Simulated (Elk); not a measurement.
System: Zn₂SeS, space group P-4m2 (No. 115).

The given structure:
```
Se Zn S
1.0
     3.90929    0.00000    0.00000
     0.00000    3.90929    0.00000
     0.00000    0.00000    5.52212
Se Zn S
1 2 1
Direct
  0.00000 0.00000 0.50000
  0.00000 0.50000 0.23694
  0.50000 0.00000 0.76306
  0.50000 0.50000 0.00000
```

How it was computed, with Elk 11.2.3 (patched build): all-electron LAPW DFT, no spin polarisation; energies at scaled volumes of the given cell, shape and fractions fixed, counted from the fit's minimum, third-order Birch-Murnaghan fit. Level: PBEsol.

k mesh 7×7×5; occupations Fermi–Dirac; smearing width 0.05 eV; potentials APW+lo converged; program settings rgkmax 10.

What does the calculation give for the energy against volume? The volume takes the values 19.83, 20.25, 20.68, 21.10, 21.52 Å³/atom.

A third-order Birch–Murnaghan fit gives V0 = 20.74 Å³/atom, B0 = 71.5 GPa and B′ = 4.3. The energy is 9.62 meV/atom at volume 19.83 Å³/atom and 6.12 meV/atom at 21.52 Å³/atom; the lowest computed point is at volume 20.68 Å³/atom (0.05 meV/atom), and no other minimum shows among the points.

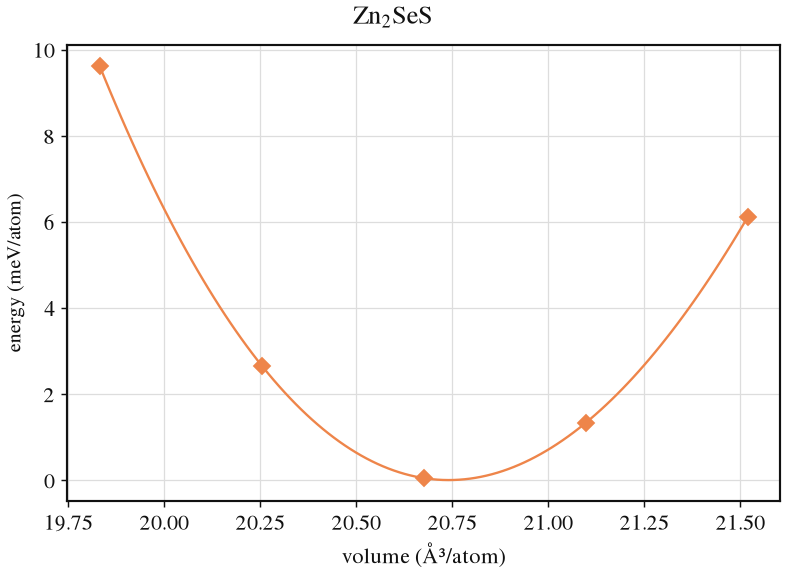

Note: shape and atomic fractions are frozen while scaling, which makes layered, chain and framework solids too stiff.

Time and hardware: the PBEsol equation of state behind this (4 atoms in its input) took 67 min of wall time on 4 threads of Arm Neoverse V2. The command was `OMP_NUM_THREADS=4 elk`. The host was shared with other jobs, which can slow a run.
